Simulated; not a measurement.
**W3N4: which magnetic state does the SCF reach?**

How much does the result for W3N4 depend on the starting moments? The same cell is run from several starts. We look at W3N4: the deposited crystal structure (space group Pm-3m), with 7 atoms per cell. Source: COD entry 1542200.

Computed with an electronic-structure code (DFT PBE, PAW, plane waves, scalar-relativistic, unless a step's input says otherwise).

## Step 1: Starting point

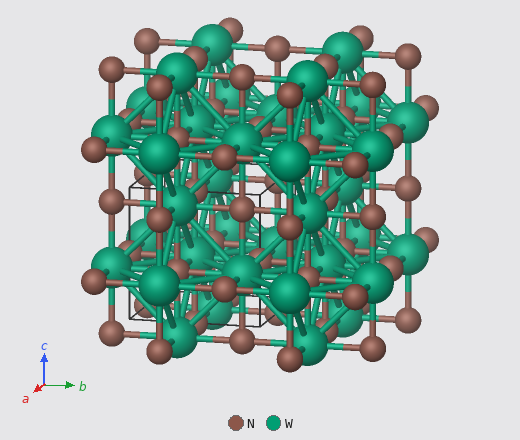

The starting structure, seen slightly off an axis (nitrogen brown, tungsten teal). 2×2×2 cells are drawn. Atoms on the faces are drawn again on the opposite ones.

Structure file:

```cif
data_structure
_symmetry_space_group_name_H-M 'P 1'
_symmetry_Int_Tables_number 1
_cell_length_a 4.1220
_cell_length_b 4.1220
_cell_length_c 4.1220
_cell_angle_alpha 90.000
_cell_angle_beta 90.000
_cell_angle_gamma 90.000
_cell_volume 70.04
loop_
_atom_site_label
_atom_site_type_symbol
_atom_site_fract_x
_atom_site_fract_y
_atom_site_fract_z
_atom_site_occupancy
N1 N 0.50000 0.50000 0.50000 1
N2 N 0.50000 0.00000 0.00000 1
N3 N 0.00000 0.50000 0.00000 1
N4 N 0.00000 0.00000 0.50000 1
W1 W 0.50000 0.50000 0.00000 1
W2 W 0.00000 0.50000 0.50000 1
W3 W 0.50000 0.00000 0.50000 1
```

Labels such as W7 number the atoms in the order of the input file.

Planned first: parallel moments, plain SCF; opposed moments +--, plain SCF; no spin polarisation; spin on, no moments given (the program may seed its own), plain SCF; opposed moments ++-, plain SCF. What is tried next depends on their ends.

“Plain SCF” means no search for lower states. Ends within 0.2 meV/atom and 0.1 μB count as one state.

Site moments are integrals over atomic spheres and don't add up to the total.

## Step 2: Parallel moments, plain SCF

input.yaml reads:

```yaml
crystal:
  lattice:
    - [4.122, 0.0, 0.0]
    - [0.0, 4.122, 0.0]
    - [0.0, 0.0, 4.122]
  atoms:
    - { symbol: "N", position: [0.5, 0.5, 0.5] }
    - { symbol: "N", position: [0.5, 0.0, 0.0] }
    - { symbol: "N", position: [0.0, 0.5, 0.0] }
    - { symbol: "N", position: [0.0, 0.0, 0.5] }
    - { symbol: W, position: [0.5, 0.5, 0.0], spin: 1.0 }
    - { symbol: W, position: [0.0, 0.5, 0.5], spin: 1.0 }
    - { symbol: W, position: [0.5, 0.0, 0.5], spin: 1.0 }
magnetization:
  spin_polarized: true
hamiltonian:
  xc: pbe
  pseudopotentials: { kind: paw }
basis:
  ecutwfc: 420
kpoints:
  mp_grid: { grid: [5, 5, 5] }
scf:
  occupations: { method: fermi_dirac, width: 0.1 }
  lower_state_search: "off"
output:
  forces: true
  stress: true
```

What it wrote, shortened:

```text
[...]
Pseudopotentials: kind: paw
Pseudopotential: N, paw, valence charge 5, recommended cutoff 420 eV (normal), N.paw
Pseudopotential: W, paw, valence charge 14, recommended cutoff 420 eV (normal), W.paw
Functional definition: PBE
[...]
Crystal: 7 atoms, lattice volume = 70.036 Å³
Basis set: ecut = 420 eV, 1357 PW (Γ), exchange–correlation on 60×60×60 points (8 copies of the dense FFT grid, shifted against one another)
Bands: 40, of which v1, the nominal top of the filled ones, is band 31 counted from 1 (30 counted from 0)
Symmetry: 48 space group operations
Space group: Pm-3m (ITA 221), of the structure as read, at distance tolerance 4.1e-5 Å
Magnetic group: BNS 221.92 (UNI 1594), of the structure as read, at distance tolerance 4.1e-5 Å
k-points: 10 of 125
[...]
Starting moments: Σ|m| = 3 μB on 3 of 7 sites
[...]
SCF iter   1: F=—  HF=-32696.034080 eV  |F-HF|=—  |Δ(HF+E_count)|=         —  Δρ=1.02e-1 (↑1.02e-1 ↓8.05e-2)  dr2=2.30e1  dr2_m=9.62e-1  M=0.337 μB ∫|m|=0.529 μB  β_m=0.30  ethr=3.10e-3  ⟨swp⟩=6.1  Hψ=3243  notcnv=0
[...]
spin=Collinear: Kerker preconditioning applied to the charge; magnetization (m = ρ↑ − ρ↓) channel mixes plain (no charge-response kernel on spin).
[...]
spin-set hold released at iteration 7 (site moments contracting): the magnetisation degrees of freedom join the quasi-Newton model from the next iteration; the mixer history was flushed
[...]
SCF iter  16: F=-32690.637069 eV  HF=-32690.637069 eV  |F-HF|=4.00e-11  |Δ(HF+E_count)|=  1.46e-10  Δρ=2.46e-7 (↑2.46e-7 ↓2.02e-7)  dr2=7.55e-11  dr2_m=1.02e-11  M=0.000 μB ∫|m|=0.000 μB  ethr=2.48e-12  ⟨swp⟩=1.0  Hψ=2064  notcnv=0
WARN: the starting moments were not kept: the SCF closed with an absolute magnetisation of 4.4e-6 μB, where they sum to 3 μB in size (3 sites). That is at most 0.1 of that sum. Measured as dr2_m measures the in/out step, that magnetisation stands 2.5e-12 eV from none, at or under the [...]
SCF converged after 16 iterations
Magnetization: 0.0000 μB (31.0000 up, 31.0000 down)
Absolute magnetization: 0.0000 μB (∫|ρ↑−ρ↓|, with the PAW one-centre terms)
Spin contamination: 0.0000 ħ² per cell (⟨S²⟩ above its minimum at these occupations)
Per-site moments (μB) at R_I (Å): [(-8.03783144561765e-7, 0.8501625), (4.400107451760524e-7, 0.8501625), (4.40010745313298e-7, 0.8501625), (4.4001074494383916e-7, 0.8501625), (-7.616923597307241e-8, 0.8501625), (-7.616923596033252e-8, 0.8501625), (-7.616923610593915e-8, 0.8501625)]
Free energy (F): -32690.637069 eV
[...]
E sigma→0 (E₀):  -32690.620365 eV
Entropy (-TS):   -0.033408 eV (-4.773 meV/atom)
Fermi energy:    20.356676 eV
[...]
--- Forces (eV/Å), atoms counted from 1 ---
  atom   1  N      0.00000000     0.00000000     0.00000000
  atom   2  N     -0.00000000    -0.00000000     0.00000000
  atom   3  N     -0.00000000     0.00000000     0.00000000
  atom   4  N      0.00000000     0.00000000     0.00000000
  atom   5  W      0.00000000    -0.00000000    -0.00000000
  atom   6  W      0.00000000     0.00000000     0.00000000
  atom   7  W      0.00000000    -0.00000000    -0.00000000
[...]
--- Stress (GPa, compression-positive) ---
       26.590191      -0.000000       0.000000
        0.000000      26.590191       0.000000
        0.000000       0.000000      26.590191
  P = ⅓ Tr σ = 26.5902 GPa (265.902 kbar)
```

Run time: 6 s. Hardware: 2 threads of an Arm CPU, shared host; peak memory 0.33 GiB.

End: non-magnetic, no gap on the k-mesh.

## Step 3: Opposed moments +--, plain SCF

Changes to input.yaml since step 2:

```diff
@@ -11,4 +11,4 @@
     - { symbol: W, position: [0.5, 0.5, 0.0], spin: 1.0 }
-    - { symbol: W, position: [0.0, 0.5, 0.5], spin: 1.0 }
-    - { symbol: W, position: [0.5, 0.0, 0.5], spin: 1.0 }
+    - { symbol: W, position: [0.0, 0.5, 0.5], spin: -1.0 }
+    - { symbol: W, position: [0.5, 0.0, 0.5], spin: -1.0 }
 magnetization:
```

What it wrote, shortened:

```text
[... 12 lines as in an earlier run ...]
Symmetry: 16 space group operations
Space group: P4/mmm (ITA 123), of the structure as read, at distance tolerance 4.1e-5 Å
Magnetic group: BNS 123.339 (UNI 999), of the structure as read, at distance tolerance 4.1e-5 Å
k-points: 18 of 125
[... 6 lines as in an earlier run ...]
Starting moments: Σ|m| = 3 μB on 3 of 7 sites
[... 2 lines as in an earlier run ...]
SCF iter   1: F=—  HF=-32696.086454 eV  |F-HF|=—  |Δ(HF+E_count)|=         —  Δρ=9.44e-2 (↑8.72e-2 ↓9.44e-2)  dr2=2.30e1  dr2_m=8.29e-1  M=-0.121 μB ∫|m|=0.676 μB  β_m=0.30  ethr=3.10e-3  ⟨swp⟩=6.0  Hψ=5862  notcnv=0
[...]
[... 1 line as in an earlier run ...]
[...]
spin-set hold released at iteration 7 (site moments contracting): the magnetisation degrees of freedom join the quasi-Newton model from the next iteration; the mixer history was flushed
[...]
SCF iter  16: F=-32690.637069 eV  HF=-32690.637069 eV  |F-HF|=2.91e-11  |Δ(HF+E_count)|=  9.09e-11  Δρ=2.60e-7 (↑9.97e-8 ↓2.60e-7)  dr2=6.33e-11  dr2_m=9.32e-12  M=-0.000 μB ∫|m|=0.000 μB  ethr=3.50e-12  ⟨swp⟩=1.0  Hψ=3723  notcnv=0
WARN: the starting moments were not kept: the SCF closed with an absolute magnetisation of 5.9e-6 μB, where they sum to 3 μB in size (3 sites). That is at most 0.1 of that sum. Measured as dr2_m measures the in/out step, that magnetisation stands 3.8e-12 eV from none, at or under the [...]
SCF converged after 16 iterations
Magnetization: -0.0000 μB (31.0000 up, 31.0000 down)
Absolute magnetization: 0.0000 μB (∫|ρ↑−ρ↓|, with the PAW one-centre terms)
Spin contamination: 0.0000 ħ² per cell (⟨S²⟩ above its minimum at these occupations)
Per-site moments (μB) at R_I (Å): [(5.034655023680033e-7, 0.8501625), (7.655737723504467e-7, 0.8501625), (7.655737721394951e-7, 0.8501625), (1.9886064726221177e-7, 0.8501625), (-9.402430254881742e-7, 0.8501625), (-3.37562913378896e-7, 0.8501625), (-3.3756291347527203e-7, 0.8501625)]
Free energy (F): -32690.637069 eV
[...]
E sigma→0 (E₀):  -32690.620365 eV
Entropy (-TS):   -0.033408 eV (-4.773 meV/atom)
Fermi energy:    20.356676 eV
[... 29 lines left out: energy terms, forces, stress ...]
```

Wall time 9.8 s (2 threads of an Arm CPU, shared host); peak memory 0.38 GiB.

The run ends in the same state as step 2 (non-magnetic); it took 16 iterations.

## Step 4: No spin polarisation

Changes to input.yaml since step 3:

```diff
@@ -10,7 +10,5 @@
     - { symbol: "N", position: [0.0, 0.0, 0.5] }
-    - { symbol: W, position: [0.5, 0.5, 0.0], spin: 1.0 }
-    - { symbol: W, position: [0.0, 0.5, 0.5], spin: -1.0 }
-    - { symbol: W, position: [0.5, 0.0, 0.5], spin: -1.0 }
-magnetization:
-  spin_polarized: true
+    - { symbol: W, position: [0.5, 0.5, 0.0] }
+    - { symbol: W, position: [0.0, 0.5, 0.5] }
+    - { symbol: W, position: [0.5, 0.0, 0.5] }
 hamiltonian:
```

What it wrote, shortened:

```text
[... 11 lines as in an earlier run ...]
Bands: 38, of which v1, the nominal top of the filled ones, is band 31 counted from 1 (30 counted from 0)
[... 8 lines as in an earlier run ...]
[...]
[... 2 lines as in an earlier run ...]
SCF iter   1: F=—  HF=-32690.637113 eV  |F-HF|=—  |Δ(HF+E_count)|=         —  Δρ=5.73e-3  dr2=1.04e-2  ethr=1.77e-3  ⟨swp⟩=6.7  Hψ=1609  notcnv=0
[...]
SCF iter   8: F=-32690.637069 eV  HF=-32690.637069 eV  |F-HF|=1.37e-8  |Δ(HF+E_count)|=   1.26e-7  Δρ=3.61e-6  dr2=7.06e-9  ethr=1.61e-10  ⟨swp⟩=5.0  Hψ=1427  notcnv=0
[...]
SCF converged after 8 iterations
Free energy (F): -32690.637069 eV
[...]
E sigma→0 (E₀):  -32690.620365 eV
Entropy (-TS):   -0.033408 eV (-4.773 meV/atom)
Fermi energy:    20.356677 eV
[... 29 lines left out: energy terms, forces, stress ...]
```

Wall time 1.7 s (2 threads of an Arm CPU, shared host); peak memory 0.32 GiB.

The run ends in the same state as step 2 (non-magnetic); it took 8 iterations.

## Step 5: Spin on, no moments given (the program may seed its own), plain SCF

Changes to input.yaml since step 4:

```diff
@@ -26 +26,3 @@
   stress: true
+magnetization:
+  spin_polarized: true
```

What it wrote, shortened:

```text
band count auto-derived: 44 (N_el = 62.0; filled up to band 31; 38 by the electrons, moments and atoms)
[... 11 lines as in an earlier run ...]
Bands: 44, of which v1, the nominal top of the filled ones, is band 31 counted from 1 (30 counted from 0)
[... 11 lines as in an earlier run ...]
SCF iter   1: F=—  HF=-32694.327259 eV  |F-HF|=—  |Δ(HF+E_count)|=         —  Δρ=6.90e-2 (↑6.90e-2 ↓6.90e-2)  dr2=1.51e1  dr2_m=0.00e0  M=0.000 μB ∫|m|=0.000 μB  β_m=0.30  ethr=3.10e-3  ⟨swp⟩=6.0  Hψ=1807  notcnv=0  defer=3
[...]
[... 1 line as in an earlier run ...]
[...]
SCF iter  13: F=-32690.637069 eV  HF=-32690.637069 eV  |F-HF|=1.27e-9  |Δ(HF+E_count)|=   1.67e-7  Δρ=1.77e-6 (↑1.77e-6 ↓1.77e-6)  dr2=1.06e-8  dr2_m=0.00e0  M=0.000 μB ∫|m|=0.000 μB  ethr=1.61e-10  ⟨swp⟩=4.4  Hψ=1310  notcnv=0
[...]
SCF converged after 13 iterations
Magnetization: 0.0000 μB (31.0000 up, 31.0000 down)
Absolute magnetization: 0.0000 μB (∫|ρ↑−ρ↓|)
Spin contamination: 0.0000 ħ² per cell (⟨S²⟩ above its minimum at these occupations)
Per-site moments (μB) at R_I (Å): [(0.0, 0.8501625), (0.0, 0.8501625), (0.0, 0.8501625), (0.0, 0.8501625), (0.0, 0.8501625), (0.0, 0.8501625), (0.0, 0.8501625)]
Free energy (F): -32690.637069 eV
[...]
E sigma→0 (E₀):  -32690.620365 eV
Entropy (-TS):   -0.033409 eV (-4.773 meV/atom)
Fermi energy:    20.356685 eV
[... 29 lines left out: energy terms, forces, stress ...]
```

Wall time 3.1 s (2 threads of an Arm CPU, shared host); peak memory 0.33 GiB.

This is the state of step 2 again (non-magnetic), after 13 iterations.

## Step 6: Opposed moments ++-, plain SCF

Changes to input.yaml since step 5:

```diff
@@ -10,5 +10,7 @@
     - { symbol: "N", position: [0.0, 0.0, 0.5] }
-    - { symbol: W, position: [0.5, 0.5, 0.0] }
-    - { symbol: W, position: [0.0, 0.5, 0.5] }
-    - { symbol: W, position: [0.5, 0.0, 0.5] }
+    - { symbol: W, position: [0.5, 0.5, 0.0], spin: 1.0 }
+    - { symbol: W, position: [0.0, 0.5, 0.5], spin: 1.0 }
+    - { symbol: W, position: [0.5, 0.0, 0.5], spin: -1.0 }
+magnetization:
+  spin_polarized: true
 hamiltonian:
@@ -26,3 +28 @@
   stress: true
-magnetization:
-  spin_polarized: true
```

What it wrote, shortened:

```text
[... 22 lines as in an earlier run ...]
Starting moments: Σ|m| = 3 μB on 3 of 7 sites
[... 2 lines as in an earlier run ...]
SCF iter   1: F=—  HF=-32696.086456 eV  |F-HF|=—  |Δ(HF+E_count)|=         —  Δρ=9.44e-2 (↑9.44e-2 ↓8.72e-2)  dr2=2.30e1  dr2_m=8.29e-1  M=0.121 μB ∫|m|=0.676 μB  β_m=0.30  ethr=3.10e-3  ⟨swp⟩=6.0  Hψ=5863  notcnv=0
[...]
[... 1 line as in an earlier run ...]
[...]
spin-set hold released at iteration 7 (site moments contracting): the magnetisation degrees of freedom join the quasi-Newton model from the next iteration; the mixer history was flushed
[...]
SCF iter  16: F=-32690.637069 eV  HF=-32690.637069 eV  |F-HF|=2.36e-10  |Δ(HF+E_count)|=  3.64e-12  Δρ=3.36e-7 (↑3.32e-7 ↓3.36e-7)  dr2=2.78e-10  dr2_m=9.37e-12  M=0.000 μB ∫|m|=0.000 μB  ethr=3.73e-12  ⟨swp⟩=1.0  Hψ=3739  notcnv=0
WARN: the starting moments were not kept: the SCF closed with an absolute magnetisation of 5.9e-6 μB, where they sum to 3 μB in size (3 sites). That is at most 0.1 of that sum. Measured as dr2_m measures the in/out step, that magnetisation stands 3.7e-12 eV from none, at or under the [...]
SCF converged after 16 iterations
Magnetization: 0.0000 μB (31.0000 up, 31.0000 down)
Absolute magnetization: 0.0000 μB (∫|ρ↑−ρ↓|, with the PAW one-centre terms)
Spin contamination: 0.0000 ħ² per cell (⟨S²⟩ above its minimum at these occupations)
Per-site moments (μB) at R_I (Å): [(-4.933348248056998e-7, 0.8501625), (-7.628137959287375e-7, 0.8501625), (-1.9667265860699975e-7, 0.8501625), (-7.62813795950796e-7, 0.8501625), (3.270242608378054e-7, 0.8501625), (3.270242607596004e-7, 0.8501625), (9.444801354803e-7, 0.8501625)]
Free energy (F): -32690.637069 eV
[...]
E sigma→0 (E₀):  -32690.620365 eV
Entropy (-TS):   -0.033408 eV (-4.773 meV/atom)
Fermi energy:    20.356676 eV
[... 29 lines left out: energy terms, forces, stress ...]
```

Wall time 9.3 s (2 threads of an Arm CPU, shared host); peak memory 0.38 GiB.

Nothing new: the 16 iterations lead to the state found in step 2 (non-magnetic).

(Continued in part 2 of 2.)
